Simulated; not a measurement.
## Geometry relaxation, with input and output: Al5S6 (charge +1) (part 1 of 2)

System: Al5S6, charge +1.
Method: RKS r2SCAN-D4/def2-SVP.

The geometry: GFN1-xTB start. Figures and captions count atoms from 1; the log counts them from 0 in places.

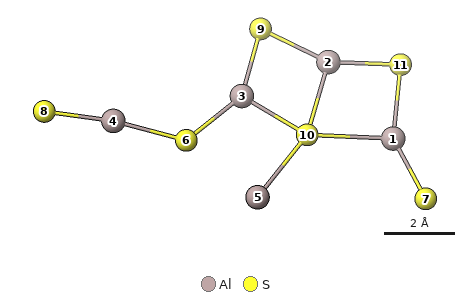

**Figure 1.** The structure as given in the input (ball-and-stick view, seen at a tilt; atoms are numbered from 1 in the order of the input). Sticks mark near contacts. Bond lengths as drawn: Al–S 2.01 to 2.50 Å.

Input file:
```yaml
crystal:
  periodic: [false, false, false]
  atoms:
    - {symbol: Al, position_ang: [0.295000, 3.624520, 0.151770]}
    - {symbol: Al, position_ang: [0.924920, 1.319240, 1.855740]}
    - {symbol: Al, position_ang: [0.132700, -0.897880, 0.434730]}
    - {symbol: Al, position_ang: [-0.730090, -4.355430, -0.985860]}
    - {symbol: Al, position_ang: [-0.920870, 0.171590, -2.309770]}
    - {symbol: S, position_ang: [-0.605110, -2.184860, -1.126260]}
    - {symbol: S, position_ang: [-0.311510, 4.923900, -1.270150]}
    - {symbol: S, position_ang: [-0.975660, -6.349390, -1.075270]}
    - {symbol: S, position_ang: [0.986730, -0.794030, 2.398380]}
    - {symbol: S, position_ang: [-0.009210, 1.178630, -0.274720]}
    - {symbol: S, position_ang: [1.213110, 3.363700, 2.201400]}
basis:
  gaussian: {orbitals: def2-SVP}
total_charge: 1
hamiltonian: {xc: r2scan, dispersion: d4}
scf: {lower_state_search: "off"}
output: {orbitals: {seedname: orbitals}}
relax: {f_tol: 0.03, max_steps: 70}
```

Hardware: 4 threads of AMD EPYC, 23 GiB of memory available, shared host.

Run as:
```bash
dft run in.yaml --threads 4 --pin off --events-out ev --progress --plain --max-ram 6963MiB
```

Log:
```
Functional definition: r2SCAN
  name "r2SCAN"
  cite "Furness, Kaplan, Ning, Perdew & Sun, J. Phys. Chem. Lett. 11, 8208 (2020) doi:10.1021/acs.jpclett.0c02405"
  cite "Furness, Kaplan, Ning, Perdew & Sun, J. Phys. Chem. Lett. 11, 9248 (2020) doi:10.1021/acs.jpclett.0c03077"
  parent r2scan
  parameter k0 = 0.174
  parameter k1 = 0.065
  parameter a1 = 4.9479
  exchange = r2scan_x(k0 = k0, k1 = k1, a1 = a1)
  correlation = r2scan_c
these checks for a lower state are left out or cut short: stability, starts, cluster_reference, orbital_swaps, neighbouring_geometries, increment
2195 factors; their error is unknown
mean field evaluation 1: about -97952.6841 eV, gradient 5.2e1 eV
mean field evaluation 2: about -97758.3938 eV, gradient 1.8e2 eV
mean field evaluation 4: about -97961.6605 eV, gradient 1.4e1 eV
mean field evaluation 8: about -97962.2907 eV, gradient 4.2e-1 eV
mean field evaluation 16: about -97962.0902 eV, gradient 6.7e-3 eV
mean field -97962.09021701 eV, -3600.0404143854 hartree, gradient 6.5e-6 eV, S^2 0.000000; 0 other end points of the search recorded, 0 dependent functions left out
the calculation of the forces begins
reference -97962.09023331 eV, -3600.0404149845 hartree; 80, 80 occupied and 118, 118 virtual orbitals, 2195 factors
relax step   1: F+E_penalty+E_count = -97962.28672152 eV  Δ(F+E_penalty+E_count) = +0.000e0 eV  max|allowed force component| = 1.478e0 eV/Å  Δτ_max = 0.0000 Å  (22 SCF iters, accepted)
these checks for a lower state are left out or cut short: stability, starts, cluster_reference, orbital_swaps, neighbouring_geometries, increment
2195 factors; their error is unknown
mean field evaluation 32: about -97962.4497 eV, gradient 1.4e-5 eV
mean field -97962.44967779 eV, -3600.0536243255 hartree, gradient 2.4e-6 eV, S^2 0.000000; 0 other end points of the search recorded, 0 dependent functions left out
[... from here on the field's lines of each further geometry are left out, up to the last ...]
relax step   2: F+E_penalty+E_count = -97962.64887407 eV  Δ(F+E_penalty+E_count) = -3.622e-1 eV  max|allowed force component| = 6.485e-1 eV/Å  Δτ_max = 0.1948 Å  (25 SCF iters, accepted)
relax step   3: F+E_penalty+E_count = -97962.80667797 eV  Δ(F+E_penalty+E_count) = -1.578e-1 eV  max|allowed force component| = 3.441e-1 eV/Å  Δτ_max = 0.1949 Å  (25 SCF iters, accepted)
relax step   4: F+E_penalty+E_count = -97962.90117509 eV  Δ(F+E_penalty+E_count) = -9.450e-2 eV  max|allowed force component| = 2.913e-1 eV/Å  Δτ_max = 0.2000 Å  (25 SCF iters, accepted)
relax step   5: F+E_penalty+E_count = -97963.00732716 eV  Δ(F+E_penalty+E_count) = -1.062e-1 eV  max|allowed force component| = 4.287e-1 eV/Å  Δτ_max = 0.1926 Å  (21 SCF iters, accepted)
relax step   6: F+E_penalty+E_count = -97963.13777411 eV  Δ(F+E_penalty+E_count) = -1.304e-1 eV  max|allowed force component| = 5.960e-1 eV/Å  Δτ_max = 0.1952 Å  (21 SCF iters, accepted)
relax step   7: F+E_penalty+E_count = -97963.30921682 eV  Δ(F+E_penalty+E_count) = -1.714e-1 eV  max|allowed force component| = 7.687e-1 eV/Å  Δτ_max = 0.1961 Å  (21 SCF iters, accepted)
relax step   8: F+E_penalty+E_count = -97963.52539513 eV  Δ(F+E_penalty+E_count) = -2.162e-1 eV  max|allowed force component| = 8.944e-1 eV/Å  Δτ_max = 0.1953 Å  (21 SCF iters, accepted)
relax step   9: F+E_penalty+E_count = -97963.77452710 eV  Δ(F+E_penalty+E_count) = -2.491e-1 eV  max|allowed force component| = 8.938e-1 eV/Å  Δτ_max = 0.1954 Å  (21 SCF iters, accepted)
relax step  10: F+E_penalty+E_count = -97963.99779774 eV  Δ(F+E_penalty+E_count) = -2.233e-1 eV  max|allowed force component| = 6.390e-1 eV/Å  Δτ_max = 0.1950 Å  (21 SCF iters, accepted)
relax step  11: F+E_penalty+E_count = -97964.15512680 eV  Δ(F+E_penalty+E_count) = -1.573e-1 eV  max|allowed force component| = 4.408e-1 eV/Å  Δτ_max = 0.2000 Å  (21 SCF iters, accepted)
relax step  12: F+E_penalty+E_count = -97964.24625594 eV  Δ(F+E_penalty+E_count) = -9.113e-2 eV  max|allowed force component| = 4.044e-1 eV/Å  Δτ_max = 0.1949 Å  (21 SCF iters, accepted)
relax step  13: F+E_penalty+E_count = -97964.30762376 eV  Δ(F+E_penalty+E_count) = -6.137e-2 eV  max|allowed force component| = 6.526e-1 eV/Å  Δτ_max = 0.1995 Å  (20 SCF iters, accepted)
relax step  14: F+E_penalty+E_count = -97964.37004396 eV  Δ(F+E_penalty+E_count) = -6.242e-2 eV  max|allowed force component| = 4.600e-1 eV/Å  Δτ_max = 0.1999 Å  (21 SCF iters, accepted)
relax step  15: F+E_penalty+E_count = -97964.43387371 eV  Δ(F+E_penalty+E_count) = -6.383e-2 eV  max|allowed force component| = 3.288e-1 eV/Å  Δτ_max = 0.2000 Å  (20 SCF iters, accepted)
relax step  16: F+E_penalty+E_count = -97964.48845405 eV  Δ(F+E_penalty+E_count) = -5.458e-2 eV  max|allowed force component| = 1.955e-1 eV/Å  Δτ_max = 0.1950 Å  (20 SCF iters, accepted)
relax step  17: F+E_penalty+E_count = -97964.52853067 eV  Δ(F+E_penalty+E_count) = -4.008e-2 eV  max|allowed force component| = 2.309e-1 eV/Å  Δτ_max = 0.1952 Å  (20 SCF iters, accepted)
relax step  18: F+E_penalty+E_count = -97964.56536150 eV  Δ(F+E_penalty+E_count) = -3.683e-2 eV  max|allowed force component| = 1.692e-1 eV/Å  Δτ_max = 0.2000 Å  (20 SCF iters, accepted)
relax step  19: F+E_penalty+E_count = -97964.58903200 eV  Δ(F+E_penalty+E_count) = -2.367e-2 eV  max|allowed force component| = 1.832e-1 eV/Å  Δτ_max = 0.1911 Å  (21 SCF iters, accepted)
relax step  20: F+E_penalty+E_count = -97964.60429032 eV  Δ(F+E_penalty+E_count) = -1.526e-2 eV  max|allowed force component| = 1.619e-1 eV/Å  Δτ_max = 0.1950 Å  (21 SCF iters, accepted)
relax step  21: F+E_penalty+E_count = -97964.61632216 eV  Δ(F+E_penalty+E_count) = -1.203e-2 eV  max|allowed force component| = 2.145e-1 eV/Å  Δτ_max = 0.1971 Å  (21 SCF iters, accepted)
relax step  22: F+E_penalty+E_count = -97964.62247469 eV  Δ(F+E_penalty+E_count) = -6.153e-3 eV  max|allowed force component| = 2.221e-1 eV/Å  Δτ_max = 0.1520 Å  (21 SCF iters, accepted)
relax step  23: F+E_penalty+E_count = -97964.62802037 eV  Δ(F+E_penalty+E_count) = -5.546e-3 eV  max|allowed force component| = 1.182e-1 eV/Å  Δτ_max = 0.1007 Å  (21 SCF iters, accepted)
relax step  24: F+E_penalty+E_count = -97964.63181134 eV  Δ(F+E_penalty+E_count) = -3.791e-3 eV  max|allowed force component| = 8.222e-2 eV/Å  Δτ_max = 0.1033 Å  (21 SCF iters, accepted)
relax step  25: F+E_penalty+E_count = -97964.63488507 eV  Δ(F+E_penalty+E_count) = -3.074e-3 eV  max|allowed force component| = 5.717e-2 eV/Å  Δτ_max = 0.1311 Å  (20 SCF iters, accepted)
relax step  26: F+E_penalty+E_count = -97964.63566960 eV  Δ(F+E_penalty+E_count) = -7.845e-4 eV  max|allowed force component| = 4.966e-2 eV/Å  Δτ_max = 0.0726 Å  (22 SCF iters, accepted)
relax step  27: F+E_penalty+E_count = -97964.63613301 eV  Δ(F+E_penalty+E_count) = -4.634e-4 eV  max|allowed force component| = 3.493e-2 eV/Å  Δτ_max = 0.0200 Å  (22 SCF iters, accepted)
relax step  28: F+E_penalty+E_count = -97964.63662654 eV  Δ(F+E_penalty+E_count) = -4.935e-4 eV  max|allowed force component| = 1.074e-2 eV/Å  Δτ_max = 0.0364 Å  (21 SCF iters, accepted)
relax step  29: F+E_penalty+E_count = -97964.63697691 eV  Δ(F+E_penalty+E_count) = -3.504e-4 eV  max|allowed force component| = 1.893e-2 eV/Å  Δτ_max = 0.0464 Å  (21 SCF iters, accepted)
relax step  30: F+E_penalty+E_count = -97964.63728287 eV  Δ(F+E_penalty+E_count) = -3.060e-4 eV  max|allowed force component| = 3.034e-2 eV/Å  Δτ_max = 0.0564 Å  (21 SCF iters, accepted)
the calculation of the forces begins
reference -97964.44080196 eV, -3600.1267967892 hartree; 80, 80 occupied and 118, 118 virtual orbitals, 2195 factors
relax step  31: F+E_penalty+E_count = -97964.63748205 eV  Δ(F+E_penalty+E_count) = -1.992e-4 eV  max|allowed force component| = 3.066e-2 eV/Å  Δτ_max = 0.0464 Å  (22 SCF iters, accepted)
these checks for a lower state are left out or cut short: stability, starts, cluster_reference, orbital_swaps, neighbouring_geometries, increment
2195 factors; their error is unknown
mean field -97964.44086296 eV, -3600.1267990308 hartree, gradient 2.6e-6 eV, S^2 0.000000; 0 other end points of the search recorded, 0 dependent functions left out
the calculation of the forces begins
reference -97964.44088072 eV, -3600.1267996834 hartree; 80, 80 occupied and 118, 118 virtual orbitals, 2195 factors
relax step  32: F+E_penalty+E_count = -97964.63764988 eV  Δ(F+E_penalty+E_count) = -1.678e-4 eV  max|allowed force component| = 1.524e-2 eV/Å  Δτ_max = 0.0131 Å  (23 SCF iters, accepted)
```

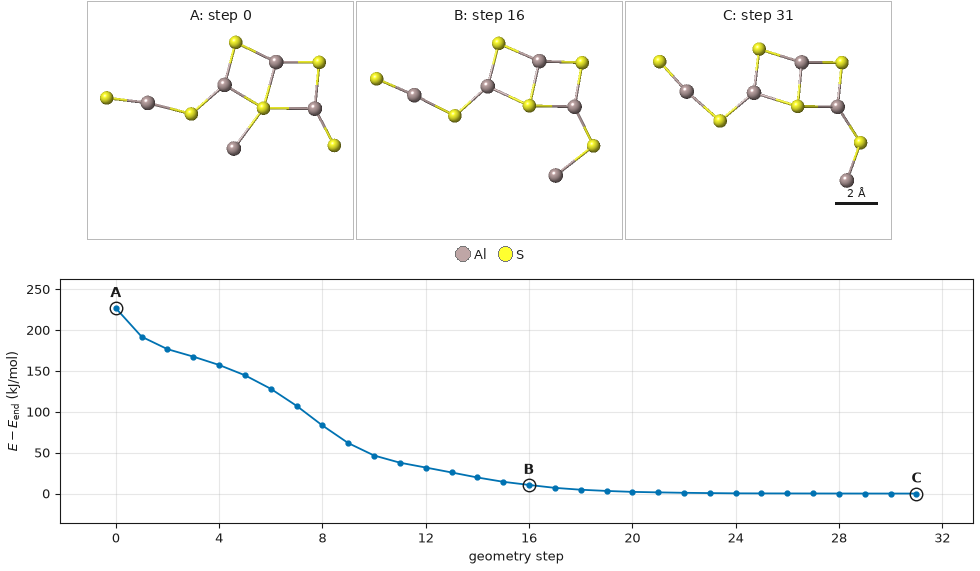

**Figure 2.** Frames of the relaxation (ball-and-stick view, seen on its broad side) above the curves, on which the letters mark them (the first geometry is step 0 here and step 1 in the log).

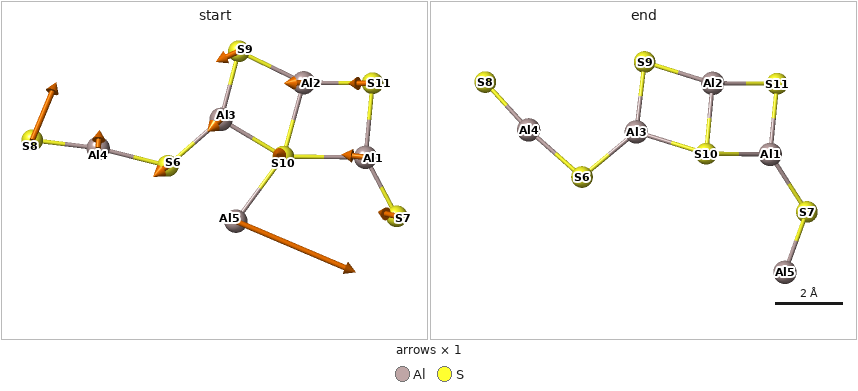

**Figure 3.** Before (left) and after (right) the relaxation, at one scale (ball-and-stick view, seen on its broad side). The orange arrows give the displacements, at true length. Al5 moves most after the best rigid fit: 3.96 Å. Largest moves by element: Al 3.96 Å, S 2.06 Å. Among the contacts that change: Al5–S7 4.903 → 2.363 Å, Al5–S10 2.447 → 4.330 Å, Al1–S10 2.501 → 2.356 Å, Al3–S10 2.199 → 2.283 Å. New bonds form: Al5–S7 (4.90 → 2.36 Å). Bonds break: Al5–S10 (2.45 → 4.33 Å). Among the angles that change: Al3–S6–Al4 124.6° → 97.9°, Al1–S10–Al3 149.4° → 129.1°, S6–Al3–S10 108.0° → 120.8°. After 31 geometry steps the energy has fallen by 226.8 kJ/mol. The largest force component goes from 1.5 to 0.015 eV/Å. (Atoms are counted from 1 in the order of the input.)

```
Total energy: -97964.63766763 eV, -3600.1340314692 hartree
Atom 0 at     0.041837     2.908418     0.214541 Å, force    -0.002386     0.000512    -0.013272 eV/Å
Atom 1 at     1.145396     0.699617     1.551963 Å, force    -0.002943     0.014005    -0.000409 eV/Å
Atom 2 at     0.203526    -1.261172    -0.149089 Å, force     0.001717    -0.005450     0.014801 eV/Å
Atom 3 at    -0.717096    -4.400780    -0.339512 Å, force     0.000058     0.006064    -0.005030 eV/Å
Atom 4 at    -0.866684     4.011615    -3.219866 Å, force    -0.001258     0.000998     0.011827 eV/Å
Atom 5 at    -0.716988    -2.572002    -1.570827 Å, force    -0.000560    -0.011836     0.004295 eV/Å
Atom 6 at    -0.930818     4.405934    -0.890533 Å, force     0.004995    -0.008887    -0.004720 eV/Å
Atom 7 at    -0.623877    -5.940082     0.936194 Å, force    -0.000550     0.004975    -0.001645 eV/Å
Atom 8 at     0.904393    -1.421449     1.918954 Å, force    -0.003229    -0.003706    -0.009869 eV/Å
Atom 9 at     0.770286     0.874602    -0.724508 Å, force     0.002018     0.015235     0.006313 eV/Å
Atom 10 at     0.790036     2.695288     2.272673 Å, force     0.002138    -0.011911    -0.002292 eV/Å
```

The r2SCAN-D4/def2-SVP relaxation behind this (11 atoms in its input) took 2.4 min of wall time on 4 threads of AMD EPYC 7B13. The machine was shared, so the time is rough. The program was a development build.
